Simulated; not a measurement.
# ClH6N3Si: single points with varied inputs

How do the results and run time of ClH6N3Si respond when the settings are drawn wide?

The runs use an electronic-structure code, Gaussian basis; the settings change from run to run.

## 1. The molecule

An earlier PBE0-D4 in a triple-zeta def2 set relaxation fixed the geometry.

SMILES `N[Si](N)(N)Cl`, 11 atoms, charge 0, spin multiplicity 1.

Atoms are counted from 1 here; the program's logs count them from 0.

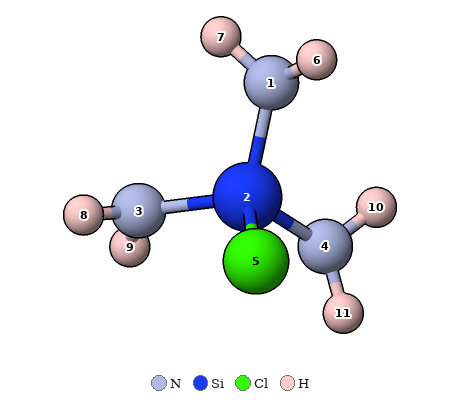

The structure; nitrogen light blue, silicon blue, chlorine green, hydrogen pink; atoms are numbered from 1 in the order of the file.

## 2. BHLYP/cc-pVTZ

Set apart from the defaults: atoms shaken by 0.03 Å, a grid of angular degree 47, high accuracy.

in.yaml

```yaml
crystal:
  periodic: [false, false, false]
  atoms:
    - {symbol: N, position_ang: [-1.180003, 1.101630, -0.129600]}
    - {symbol: Si, position_ang: [0.245555, 0.106088, 0.035213]}
    - {symbol: N, position_ang: [-0.017087, -0.950470, 1.347650]}
    - {symbol: N, position_ang: [0.531400, -0.726252, -1.308127]}
    - {symbol: Cl, position_ang: [1.840064, 1.396562, 0.423412]}
    - {symbol: H, position_ang: [-1.123382, 2.011478, -0.554711]}
    - {symbol: H, position_ang: [-1.886438, 1.007039, 0.536340]}
    - {symbol: H, position_ang: [0.263585, -0.656045, 2.351189]}
    - {symbol: H, position_ang: [0.089625, -1.907393, 1.218077]}
    - {symbol: H, position_ang: [-0.068435, -0.655847, -2.196921]}
    - {symbol: H, position_ang: [1.460263, -1.020547, -1.663974]}
basis:
  gaussian: {orbitals: cc-pVTZ, final_grid: {core_spheres: 20, valence_spheres: 16, degree: 47}}
hamiltonian: {xc: {name: BHLYP}}
accuracy: high
output: {forces: true}
```

The run is started by

```
dft run in.yaml --threads 4 --pin off --events-out ev --progress --plain --max-ram 10444MiB
```

Output, cut to the lines that bear on the results:

```text
Functional definition: BHLYP
  name "BHLYP"
  cite "Becke, J. Chem. Phys. 98, 1372 (1993) doi:10.1063/1.464304"
  cite "Becke, Phys. Rev. A 38, 3098 (1988) doi:10.1103/PhysRevA.38.3098"
  cite "Lee, Yang & Parr, Phys. Rev. B 37, 785 (1988) doi:10.1103/PhysRevB.37.785"
[...]
4303 factors; integrals over basis functions are off by at most 8.6e-9 eV
[...]
mean field -24972.19227622 eV, -917.7111393912 hartree, gradient 3.7e-8 eV, S^2 0.000000; 0 other end points of the search recorded, 0 dependent functions left out
[...]
reference -24972.19230717 eV, -917.7111405287 hartree; 29, 29 occupied and 213, 213 virtual orbitals, 4303 factors
Total energy: -24972.19230717 eV, -917.7111405287 hartree
Atom 0 at    -1.180003     1.101630    -0.129600 Å, force     1.942373    -0.376702    -0.996346 eV/Å
Atom 1 at     0.245555     0.106088     0.035213 Å, force    -2.026041     2.293533     2.704465 eV/Å
Atom 2 at    -0.017087    -0.950470     1.347650 Å, force     0.847419     2.376642     3.102655 eV/Å
Atom 3 at     0.531400    -0.726252    -1.308127 Å, force     0.735119    -2.171186    -6.583476 eV/Å
Atom 4 at     1.840064     1.396562     0.423412 Å, force     0.202681    -0.017105     0.093328 eV/Å
Atom 5 at    -1.123382     2.011478    -0.554711 Å, force    -0.144837    -0.334995     0.284602 eV/Å
Atom 6 at    -1.886438     1.007039     0.536340 Å, force    -0.841102     0.028652     0.737553 eV/Å
Atom 7 at     0.263585    -0.656045     2.351189 Å, force    -0.845113    -0.877921    -2.900363 eV/Å
Atom 8 at     0.089625    -1.907393     1.218077 Å, force     0.199374    -1.381413    -0.154167 eV/Å
Atom 9 at    -0.068435    -0.655847    -2.196921 Å, force     1.193538     0.006804     2.670523 eV/Å
Atom 10 at     1.460263    -1.020547    -1.663974 Å, force    -1.263411     0.453691     1.041226 eV/Å
Dipole moment:    -0.156163    -0.284520    -0.162978 e Å
```

Run time: 16 s. Hardware: 4 threads of Arm Neoverse V2, shared host; peak memory 1.8 GiB.

Largest force 6.971 eV/Å, dipole 1.74 D.

## 3. HSE06/6-31++G**

Options: D3(BJ) dispersion, high accuracy, the search for lower states set to light.

in.yaml

```yaml
crystal:
  periodic: [false, false, false]
  atoms:
    - {symbol: N, position_ang: [-1.175079, 1.112536, -0.154429]}
    - {symbol: Si, position_ang: [0.212169, 0.150612, 0.051894]}
    - {symbol: N, position_ang: [-0.003586, -0.905776, 1.367136]}
    - {symbol: N, position_ang: [0.521631, -0.731045, -1.368438]}
    - {symbol: Cl, position_ang: [1.849267, 1.385896, 0.447340]}
    - {symbol: H, position_ang: [-1.128002, 2.031608, -0.560842]}
    - {symbol: H, position_ang: [-1.919791, 1.030689, 0.517016]}
    - {symbol: H, position_ang: [0.237293, -0.639718, 2.306842]}
    - {symbol: H, position_ang: [0.099575, -1.894356, 1.212028]}
    - {symbol: H, position_ang: [-0.080969, -0.595776, -2.162382]}
    - {symbol: H, position_ang: [1.452792, -1.001771, -1.635467]}
basis:
  gaussian: {orbitals: "6-31++G**"}
hamiltonian: {xc: {name: HSE06}, dispersion: d3bj}
accuracy: high
scf: {lower_state_search: light}
output: {forces: true}
```

The command is unchanged.

Output, cut to the lines that bear on the results:

```text
Functional definition: HSE06
  name "HSE06"
  cite "Heyd, Scuseria & Ernzerhof, J. Chem. Phys. 118, 8207 (2003) doi:10.1063/1.1564060"
  cite "Krukau, Vydrov, Izmaylov & Scuseria, J. Chem. Phys. 125, 224106 (2006) doi:10.1063/1.2404663"
  cite "Heyd & Scuseria, J. Chem. Phys. 120, 7274 (2004) doi:10.1063/1.1668634"
  cite "Ernzerhof & Perdew, J. Chem. Phys. 109, 3313 (1998) doi:10.1063/1.476928"
  cite "Perdew, Burke & Ernzerhof, Phys. Rev. Lett. 77, 3865 (1996) doi:10.1103/PhysRevLett.77.3865"
  parent pbe
[...]
  # The whole range is PBE's own exchange, as in plane waves. The composition of these papers is wPBEh.
[...]
2972 factors; integrals over basis functions are off by at most 3.9e-9 eV
144 factors; integrals over basis functions are off by at most 2.3e-9 eV
[...]
Atom 1 at     0.212169     0.150612     0.051894 Å, force     0.066874     0.051323     0.016199 eV/Å
Atom 2 at    -0.003586    -0.905776     1.367136 Å, force    -0.051146    -0.103709     0.166138 eV/Å
Atom 3 at     0.521631    -0.731045    -1.368438 Å, force     0.044654    -0.130510    -0.147583 eV/Å
Atom 4 at     1.849267     1.385896     0.447340 Å, force     0.176567     0.133231     0.042339 eV/Å
Atom 5 at    -1.128002     2.031608    -0.560842 Å, force    -0.018210     0.131030    -0.073124 eV/Å
Atom 6 at    -1.919791     1.030689     0.517016 Å, force    -0.114720    -0.014585     0.089926 eV/Å
Atom 7 at     0.237293    -0.639718     2.306842 Å, force     0.012684     0.023739     0.149198 eV/Å
Atom 8 at     0.099575    -1.894356     1.212028 Å, force     0.006808    -0.145102    -0.019759 eV/Å
Atom 9 at    -0.080969    -0.595776    -2.162382 Å, force    -0.090024     0.011718    -0.116618 eV/Å
Atom 10 at     1.452792    -1.001771    -1.635467 Å, force     0.127653    -0.065047    -0.050100 eV/Å
Dipole moment:    -0.247667    -0.188027    -0.063289 e Å
```

It took 6.5 s on 4 threads of Arm Neoverse V2, shared host; peak memory 0.73 GiB.

Largest force 0.225 eV/Å, dipole 1.52 D.

## 4. HSE06/def2-SVPD

in.yaml, as its differences from that of step 3:

```diff
@@ -15,6 +15,4 @@
 basis:
-  gaussian: {orbitals: "6-31++G**"}
-hamiltonian: {xc: {name: HSE06}, dispersion: d3bj}
-accuracy: high
-scf: {lower_state_search: light}
+  gaussian: {orbitals: def2-SVPD}
+hamiltonian: {xc: {name: HSE06}}
 output: {forces: true}
```

The command is unchanged.

Output, cut to the lines that bear on the results:

```text
Functional definition: HSE06
  name "HSE06"
  cite "Heyd, Scuseria & Ernzerhof, J. Chem. Phys. 118, 8207 (2003) doi:10.1063/1.1564060"
  cite "Krukau, Vydrov, Izmaylov & Scuseria, J. Chem. Phys. 125, 224106 (2006) doi:10.1063/1.2404663"
  cite "Heyd & Scuseria, J. Chem. Phys. 120, 7274 (2004) doi:10.1063/1.1668634"
  cite "Ernzerhof & Perdew, J. Chem. Phys. 109, 3313 (1998) doi:10.1063/1.476928"
  cite "Perdew, Burke & Ernzerhof, Phys. Rev. Lett. 77, 3865 (1996) doi:10.1103/PhysRevLett.77.3865"
  parent pbe
[...]
  # The whole range is PBE's own exchange, as in plane waves. The composition of these papers is wPBEh.
[...]
1531 factors; integrals over basis functions are off by at most 1.1e-3 eV
176 factors; integrals over basis functions are off by at most 7.0e-7 eV
[...]
Atom 1 at     0.212169     0.150612     0.051894 Å, force    -0.053365    -0.038275    -0.011439 eV/Å
Atom 2 at    -0.003586    -0.905776     1.367136 Å, force    -0.026119    -0.123938     0.218923 eV/Å
Atom 3 at     0.521631    -0.731045    -1.368438 Å, force     0.085535    -0.134607    -0.196113 eV/Å
Atom 4 at     1.849267     1.385896     0.447340 Å, force     0.345018     0.260195     0.083069 eV/Å
Atom 5 at    -1.128002     2.031608    -0.560842 Å, force    -0.032993     0.190079    -0.122389 eV/Å
Atom 6 at    -1.919791     1.030689     0.517016 Å, force    -0.190733    -0.015930     0.135869 eV/Å
Atom 7 at     0.237293    -0.639718     2.306842 Å, force     0.004139     0.038751     0.226065 eV/Å
Atom 8 at     0.099575    -1.894356     1.212028 Å, force     0.003327    -0.234012    -0.019745 eV/Å
Atom 9 at    -0.080969    -0.595776    -2.162382 Å, force    -0.139312     0.005567    -0.190322 eV/Å
Atom 10 at     1.452792    -1.001771    -1.635467 Å, force     0.188176    -0.112167    -0.069972 eV/Å
Dipole moment:    -0.250555    -0.190031    -0.063902 e Å
```

Wall time 2.5 s (4 threads of Arm Neoverse V2, shared host); peak memory 0.46 GiB.

Largest force 0.440 eV/Å, dipole 1.54 D.

## 5. HSE06/aug-cc-pVDZ

This run has charge +1, multiplicity 2, relativity set to none.

in.yaml, as its differences from that of step 4:

```diff
@@ -15,4 +15,6 @@
 basis:
-  gaussian: {orbitals: def2-SVPD}
-hamiltonian: {xc: {name: HSE06}}
+  gaussian: {orbitals: aug-cc-pVDZ}
+total_charge: 1
+magnetization: {spin_polarized: true, initial_magnetization: 1}
+hamiltonian: {xc: {name: HSE06}, pseudopotentials: {relativity: none}}
 output: {forces: true}
```

The command is unchanged.

Output:

```text
Functional definition: HSE06
  name "HSE06"
  cite "Heyd, Scuseria & Ernzerhof, J. Chem. Phys. 118, 8207 (2003) doi:10.1063/1.1564060"
  cite "Krukau, Vydrov, Izmaylov & Scuseria, J. Chem. Phys. 125, 224106 (2006) doi:10.1063/1.2404663"
  cite "Heyd & Scuseria, J. Chem. Phys. 120, 7274 (2004) doi:10.1063/1.1668634"
  cite "Ernzerhof & Perdew, J. Chem. Phys. 109, 3313 (1998) doi:10.1063/1.476928"
  cite "Perdew, Burke & Ernzerhof, Phys. Rev. Lett. 77, 3865 (1996) doi:10.1103/PhysRevLett.77.3865"
  parent pbe
  parameter a = 0.25
  parameter omega = 0.11/bohr
  # The whole range is PBE's own exchange, as in plane waves. The composition of these papers is wPBEh.
  exchange = pbe_x - a*pbe_x_sr(omega) + a*exact_x_sr(omega)
  correlation = pbe_c
1734 factors; integrals over basis functions are off by at most 7.9e-4 eV
202 factors; integrals over basis functions are off by at most 5.4e-7 eV
mean field evaluation 1: about -24918.7647 eV, gradient 8.6e1 eV
mean field evaluation 2: about -24814.4202 eV, gradient 1.5e2 eV
mean field evaluation 4: about -24943.8901 eV, gradient 3.2e1 eV
mean field evaluation 8: about -24950.2870 eV, gradient 4.6e0 eV
mean field evaluation 16: about -24950.4750 eV, gradient 7.0e-2 eV
mean field evaluation 32: about -24950.4751 eV, gradient 4.6e-5 eV
mean field evaluation 64: about -24950.1644 eV, gradient 4.9e0 eV
mean field -24950.47507007 eV, -916.9130467857 hartree, gradient 3.3e-5 eV, S^2 0.758160; 6 other end points of the search recorded, 0 dependent functions left out
the calculation of the forces begins
reference -24950.47514061 eV, -916.9130493780 hartree; 29, 28 occupied and 148, 149 virtual orbitals, 1734 factors
Total energy: -24950.47514061 eV, -916.9130493780 hartree
Atom 0 at    -1.175079     1.112536    -0.154429 Å, force    -0.315545     0.323784    -0.035901 eV/Å
Atom 1 at     0.212169     0.150612     0.051894 Å, force     1.009777     0.851365     0.250263 eV/Å
Atom 2 at    -0.003586    -0.905776     1.367136 Å, force     0.005623    -0.282928     0.391431 eV/Å
Atom 3 at     0.521631    -0.731045    -1.368438 Å, force     0.171950    -0.210295    -0.396905 eV/Å
Atom 4 at     1.849267     1.385896     0.447340 Å, force    -0.290942    -0.223271    -0.076553 eV/Å
Atom 5 at    -1.128002     2.031608    -0.560842 Å, force     0.068356     0.488915    -0.090567 eV/Å
Atom 6 at    -1.919791     1.030689     0.517016 Å, force    -0.660970    -0.117932     0.062471 eV/Å
Atom 7 at     0.237293    -0.639718     2.306842 Å, force     0.239040     0.115899     0.436959 eV/Å
Atom 8 at     0.099575    -1.894356     1.212028 Å, force    -0.305061    -0.602820     0.073099 eV/Å
Atom 9 at    -0.080969    -0.595776    -2.162382 Å, force    -0.402542    -0.316340    -0.445878 eV/Å
Atom 10 at     1.452792    -1.001771    -1.635467 Å, force     0.480313    -0.026375    -0.168420 eV/Å
Dipole moment:    -0.585820    -0.455319    -0.144688 e Å
```

Run time: 23 s. Hardware: 4 threads of Arm Neoverse V2, shared host; peak memory 0.85 GiB.

Largest force 1.344 eV/Å, ⟨S²⟩ 0.758.

## 6. revPBE/aug-cc-pVTZ

Set apart from the defaults: atoms shaken by 0.15 Å.

in.yaml

```yaml
crystal:
  periodic: [false, false, false]
  atoms:
    - {symbol: N, position_ang: [-0.989617, 0.809019, -0.209864]}
    - {symbol: Si, position_ang: [0.338564, 0.076844, 0.226955]}
    - {symbol: N, position_ang: [0.042580, -0.804001, 1.400344]}
    - {symbol: N, position_ang: [0.444068, -0.920269, -1.142910]}
    - {symbol: Cl, position_ang: [1.711203, 1.408488, 0.521507]}
    - {symbol: H, position_ang: [-0.923754, 2.031842, -0.615343]}
    - {symbol: H, position_ang: [-1.796126, 0.875295, 0.546827]}
    - {symbol: H, position_ang: [0.135818, -0.611812, 2.388854]}
    - {symbol: H, position_ang: [0.201796, -1.987147, 1.348592]}
    - {symbol: H, position_ang: [0.011893, -0.278758, -2.311269]}
    - {symbol: H, position_ang: [1.518325, -1.014183, -1.503273]}
basis:
  gaussian: {orbitals: aug-cc-pVTZ}
hamiltonian: {xc: {name: revPBE}}
output: {forces: true}
```

Launched as before.

Output, cut to the lines that bear on the results:

```text
Functional definition: revPBE
  name "revPBE"
  cite "Zhang & Yang, Phys. Rev. Lett. 80, 890 (1998) doi:10.1103/PhysRevLett.80.890"
  cite "Perdew, Burke & Ernzerhof, Phys. Rev. Lett. 77, 3865 (1996) doi:10.1103/PhysRevLett.77.3865"
[...]
1677 factors; their error is unknown
[...]
mean field -24964.13325159 eV, -917.4149756985 hartree, gradient 1.8e-5 eV, S^2 0.000000; 0 other end points of the search recorded, 0 dependent functions left out
[...]
reference -24964.13333253 eV, -917.4149786731 hartree; 29, 29 occupied and 347, 347 virtual orbitals, 1677 factors
Total energy: -24964.13333253 eV, -917.4149786731 hartree
Atom 0 at    -0.989617     0.809019    -0.209864 Å, force    -8.362190     9.107804    -0.805145 eV/Å
Atom 1 at     0.338564     0.076844     0.226955 Å, force     2.993644     2.273110    -6.863014 eV/Å
Atom 2 at     0.042580    -0.804001     1.400344 Å, force    -0.893560   -11.575085     9.184479 eV/Å
Atom 3 at     0.444068    -0.920269    -1.142910 Å, force     3.211439     0.221958    -7.374043 eV/Å
Atom 4 at     1.711203     1.408488     0.521507 Å, force     3.371166     2.614241     0.668790 eV/Å
Atom 5 at    -0.923754     2.031842    -0.615343 Å, force    -0.219684    -4.765068     1.482066 eV/Å
Atom 6 at    -1.796126     0.875295     0.546827 Å, force     1.936130    -0.106835    -1.905994 eV/Å
Atom 7 at     0.135818    -0.611812     2.388854 Å, force    -0.018184     0.305116     0.119711 eV/Å
Atom 8 at     0.201796    -1.987147     1.348592 Å, force    -0.681739     4.328949    -0.095355 eV/Å
Atom 9 at     0.011893    -0.278758    -2.311269 Å, force     1.392703    -2.175126     4.569887 eV/Å
Atom 10 at     1.518325    -1.014183    -1.503273 Å, force    -2.729725    -0.229064     1.018617 eV/Å
Dipole moment:    -0.030465    -0.026314     0.258203 e Å
```

Wall time 6 s (4 threads of Arm Neoverse V2, shared host); peak memory 0.74 GiB.

Largest force 14.803 eV/Å, dipole 1.26 D.

(Continued in part 2 of 2.)
